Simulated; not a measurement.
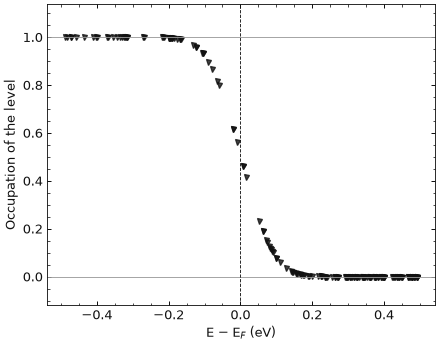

Occupations of the one-electron levels of the k mesh against their energy, from a run on YMn$_{2}$, space group F-43m (No. 216), 3 atoms in the cell, with the program.

**Which smearing scheme was used (Fermi-Dirac, Gaussian, Methfessel-Paxton or cold), and about what width?**

Gaussian smearing with a width of 0.1 eV. The occupations stay between 0 and 1 and die off fast, as an error function; the slope at the Fermi level is 1/(√π × width).

Run time: the run behind this (3 atoms in its input) took 10 s on one thread of Arm Neoverse V2. The host was shared with other jobs. The program was a development build.
